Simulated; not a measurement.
# Single-point calculation, with input and output: Ti2O (charge +0.25)

System: Ti2O (P-3m1, 3 atoms in the cell, total charge +0.25).
Method: DFT r2SCAN, scalar-relativistic, plane waves, PAW, no spin polarisation.

The structure derives from an entry of the Crystallography Open Database. Figures and captions count atoms from 1; the log counts them from 0 in places.

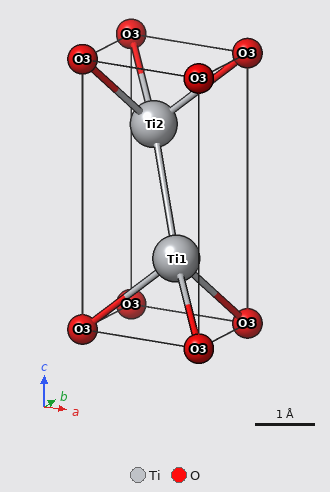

The structure (ball-and-stick view of the cell of the calculation, seen slightly off an axis; atoms are numbered from 1 in the order of the input).

### The input
```yaml
crystal:
  lattice:
    - [2.9194, 0.0, 0.0]
    - [-1.4597, 2.5282745638, 0.0]
    - [0.0, 0.0, 4.713]
  atoms:
    - { symbol: Ti, position: [0.6666666667, 0.3333333333, 0.27874] }
    - { symbol: Ti, position: [0.3333333333, 0.6666666667, 0.72126] }
    - { symbol: O, position: [0.0, 0.0, 0.0] }
total_charge: 0.25
basis:
  ecutwfc: 500
  fft_grid_basis: typed
kpoints:
  mp_grid: { grid: [12, 12, 6] }
hamiltonian:
  xc: r2scan
  pseudopotentials: { kind: paw }
scf:
  occupations: { method: gaussian, width: 0.05 }
output:
  forces: true
  stress: true
  eigenvalues: true
  bader: true
  write_density: true
  volumetric_format: npy
```

Run on 2 threads of Arm Neoverse N1, 98 GiB of memory available, shared host.

Launch command:
```bash
dft run input.yaml --threads 2 --pin off --max-ram 4096MiB --backend cpu --events-out ev --progress --plain --runs-dir out
```

### What the program printed
```
Engine: dft, aarch64-unknown-linux-gnu
Pseudopotentials: kind: paw
Pseudopotential: Ti, paw, valence charge 12, recommended cutoff 500 eV (meta_gga), Ti.paw
Pseudopotential: O, paw, valence charge 6, recommended cutoff 500 eV (meta_gga), O.paw
Functional definition: r2SCAN
  parameter k0 = 0.174
  parameter k1 = 0.065
  parameter a1 = 4.9479
  exchange = r2scan_x(k0 = k0, k1 = k1, a1 = a1)
  correlation = r2scan_c
Crystal: 3 atoms, lattice volume = 34.787 Å³
Basis set: ecut = 500 eV, 881 PW (Γ), exchange–correlation on 96×96×144 points (64 copies of the dense FFT grid, shifted against one another)
Bands: 19, of which v1, the nominal top of the filled ones, is band 15 counted from 1 (14 counted from 0)
Symmetry: 12 space group operations
Space group: P-3m1 (ITA 164), of the structure as read, at distance tolerance 3.3e-5 Å
k-points: 100 of 864
Non-local potential: Ti, projectors of the file, l = 0: 3, l = 1: 2, l = 2: 3, l = 3: 1
Non-local potential: O, projectors of the file, l = 0: 2, l = 1: 2, l = 2: 1
PAW form: soft (Blöchl's): semilocal exchange-correlation on the pseudo side does not see the compensation charge
PAW frozen core: Ti, regenerated for the run's functional (the file was generated under x = pbe(κ = 0.804, μ = 0.2195149727645171), c = pbe(β = 0.06672455060314922))
PAW frozen core: O, regenerated for the run's functional (the file was generated under x = pbe(κ = 0.804, μ = 0.2195149727645171), c = pbe(β = 0.06672455060314922))
PAW one-centre angular grid: Ti, 590 points (default); XC on 160 Gauss nodes
PAW one-centre angular grid: O, 302 points (default); XC on 160 Gauss nodes
Initial density: superposition of atomic densities (neutral atoms scaled as one to the charged cell's electrons: chi_scale 0, normalization atom), corrected by the library's trained network
Initial wavefunctions: pseudopotential atomic-orbital guess
Functional: x = r2scan, c = r2scan; τ floored in thin density (d = 2e-4 eV/Å³)
SCF iter   1: F=—  HF=-5584.501045 eV  |F-HF|=—  |Δ(HF+E_count)|=         —  Δρ=2.35e-2  dr2=1.72e-1  dr2_τ=1.16e-1  ethr=1.77e-3  ⟨swp⟩=4.2  Hψ=7172  notcnv=0
preconditioner: auto → none  [insulator: Δε(μ)=0.075 eV  Ē_g=8.783 eV  σ=0.050 eV  W_gap=0.69  n_scr=8 (ndim 8)  ℏωp=23.3 eV  f_vac=0.000  D(μ)=0.55/eV (n_scr^D=2)  ε∞_Penn≈8.1]
SCF iter   2: F=—  HF=-5584.639097 eV  |F-HF|=—  |Δ(HF+E_count)|=   1.38e-1  Δρ=1.74e-2  dr2=9.01e-2  dr2_τ=1.58e-2  ethr=5.79e-4  ⟨swp⟩=2.0  Hψ=3786  notcnv=0  defer=14
SCF iter   3: F=—  HF=-5584.625306 eV  |F-HF|=—  |Δ(HF+E_count)|=   1.38e-2  Δρ=6.30e-3  dr2=1.04e-2  dr2_τ=9.19e-4  ethr=3.03e-4  ⟨swp⟩=2.1  Hψ=2978  notcnv=0  defer=14
SCF iter   4: F=—  HF=-5584.628209 eV  |F-HF|=—  |Δ(HF+E_count)|=   2.90e-3  Δρ=1.80e-3  dr2=5.34e-4  dr2_τ=1.04e-4  ethr=3.51e-5  ⟨swp⟩=2.0  Hψ=3656  notcnv=0  defer=14
SCF iter   5: F=—  HF=-5584.628621 eV  |F-HF|=—  |Δ(HF+E_count)|=   4.12e-4  Δρ=3.75e-4  dr2=1.93e-5  dr2_τ=3.83e-6  ethr=1.79e-6  ⟨swp⟩=2.2  Hψ=2575  notcnv=0  defer=14
SCF iter   6: F=—  HF=-5584.628641 eV  |F-HF|=—  |Δ(HF+E_count)|=   2.02e-5  Δρ=1.01e-4  dr2=2.65e-6  dr2_τ=2.52e-7  ethr=6.47e-8  ⟨swp⟩=2.1  Hψ=2640  notcnv=0  defer=14
SCF iter   7: F=—  HF=-5584.628642 eV  |F-HF|=—  |Δ(HF+E_count)|=   1.26e-6  Δρ=3.14e-5  dr2=2.48e-7  dr2_τ=2.30e-8  ethr=8.92e-9  ⟨swp⟩=2.0  Hψ=2921  notcnv=0  defer=14
SCF iter   8: F=-5584.628642 eV  HF=-5584.628642 eV  |F-HF|=9.90e-9  |Δ(HF+E_count)|=   6.43e-9  Δρ=7.32e-6  dr2=1.78e-8  dr2_τ=1.32e-9  ethr=3.36e-10  ⟨swp⟩=5.5  Hψ=6517  notcnv=0
SCF 1 converged in 8 iterations: F = -5584.628642 eV  dr2 = 1.78e-8
  greatest PAW one-centre occupation: 1.001 electrons in one spin orbital (limit 2), on the Ti atom at site 1 (counted from 0), in its partial waves of l = 1
```

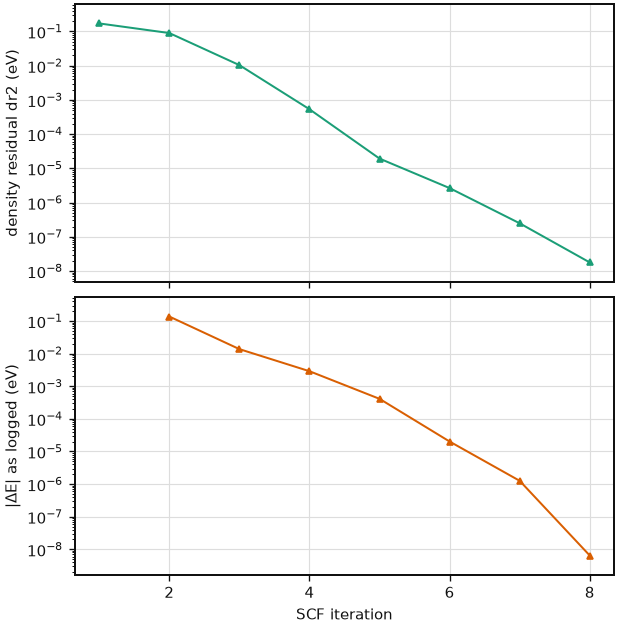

Convergence of the self-consistent field: density residual dr2 and size of the energy change against the SCF iteration. The residual falls at every step.

```
SCF converged after 8 iterations
Free energy (F): -5584.628642 eV
Harris-Foulkes:  -5584.628642 eV  (|F-HF|=9.90e-9)
Internal energy: -5584.627999 eV  (E = F + TS)
E sigma→0 (E₀):  -5584.628321 eV
Entropy (-TS):   -0.000643 eV (-0.214 meV/atom)
Fermi energy:    15.877592 eV
--- Per-component energies (eV) ---
  E_band       = -271.586836
  E_kinetic    = 722.782884
  E_local      = -1659.921896  (includes V_loc(G=0)·N_el)
  E_nonlocal   = 59.430053
  E_hartree    = 674.292120
  E_xc         = -260.013191
  E_vxc        = -371.847157  (∫ρ·V_xc dr)
  E_paw        = -2272.305068  (= ΣΔE_a)
  E_vpaw       = -395.266332  (= ΣTr[D̂ρ^β])
  E_aug_tail   = 0.001192  (compensation charges beyond the density's cutoff)
  E_vtau       = 24.649458  (kinetic-family band-sum trace: ∫τ·v_τ [+ j·A + Jᵃ·Aᵃ] dr)
  E_ewald      = -2848.355238
  E_core_change = -0.538855  (= ΣΔE_core)
  E_smearing   = -0.000643  (= −TS)
  E_closure    = -0.000000  (closes the sum)
  E_deformation_potential = 6.340086  (in the stress; not in F)
  Σ components = -5584.628642   (vs F -5584.628642, Δ=0.00e0)
--- Forces (eV/Å), atoms counted from 1 ---
  atom   1  Ti    -0.00000000     0.00000000    -1.02644785
  atom   2  Ti     0.00000000    -0.00000000     1.02644785
  atom   3  O     -0.00000000     0.00000000     0.00000000
  max |Σ_I F_I| component: 3.70e-17 eV/Å
--- Stress (GPa, compression-positive) ---
       14.776878       0.000000       0.000000
        0.000000      14.776878       0.000000
        0.000000       0.000000      22.846203
  P = ⅓ Tr σ = 17.4667 GPa (174.667 kbar)
--- Band table (eV; the first three rows and the last of 100) ---
  k-point 0: bands = ["-43.5334", "-43.3483", "-19.1992", "-18.4197", "-18.4197", "-18.2980", "-18.2935", "-18.2935", "-6.1630", "8.2845", "10.1104", "10.1104", "12.1966", "15.6320", "16.6208", "16.6449", "16.6449", "17.1622", "17.1622"]
  k-point 1: bands = ["-43.5266", "-43.3553", "-19.1485", "-18.4169", "-18.4169", "-18.3557", "-18.2963", "-18.2963", "-6.1442", "8.1374", "10.0860", "10.0860", "12.5401", "15.3465", "16.6130", "16.6130", "16.9316", "17.1827", "17.1827"]
  k-point 2: bands = ["-43.5109", "-43.3714", "-19.0152", "-18.5029", "-18.4107", "-18.4107", "-18.3025", "-18.3025", "-6.1066", "7.8813", "10.0388", "10.0388", "13.3345", "14.8503", "16.4184", "16.4184", "17.3952", "17.6849", "17.6849"]
  k-point 99: bands = ["-43.3474", "-43.3474", "-18.9359", "-18.9359", "-18.8235", "-18.7083", "-18.3930", "-18.3930", "-5.6182", "8.3355", "8.3355", "9.0187", "14.4153", "15.1467", "15.1467", "17.7103", "17.7103", "17.9817", "19.0492"]
--- Bader charges: 3 sites ---
  site symbol  charge [e]  shift [e]
     0     Ti      0.8282     0.0003
     1     Ti      0.8282     0.0003
     2      O     -1.4065     0.0005
  estimated error of the sums over rays = 6.6e-4 e
```

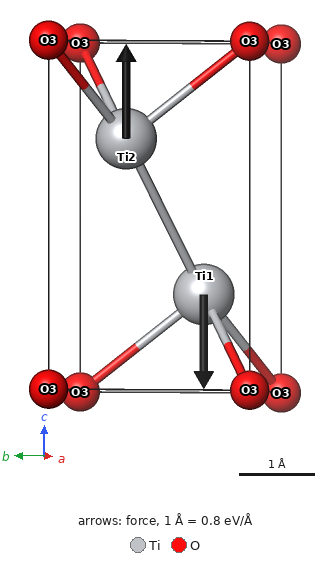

Forces on the atoms as black arrows (ball-and-stick view of the cell of the calculation, seen at an oblique angle; atoms are numbered from 1 in the order of the input). The largest act on Ti1, Ti2 (1.03 eV/Å). The geometry is not a stationary point of this energy.

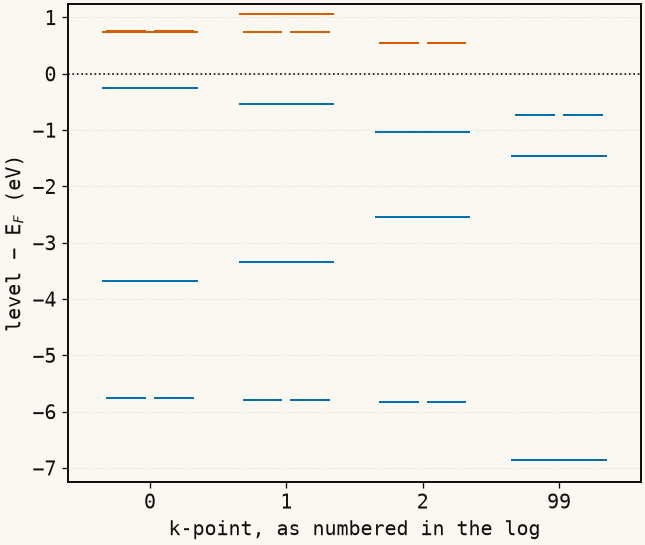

Kohn–Sham levels near the Fermi level (dotted) at the few k-points that the log prints; levels within 0.02 eV of each other stand side by side. The system is metallic on the full mesh.

### Summary

```tsv
quantity	value
outcome	converged
space group (tolerance 0.01 Å)	P-3m1 (164)
electrons treated	29.750
free energy	−5584.6286 eV
Fermi energy	15.878 eV
gap on the k-point mesh	none (metallic)
pressure	17.47 GPa
largest force (length of the vector)	1.026 eV/Å
wall time	42 s (CPU time 82 s)
peak memory	0.45 GiB
```
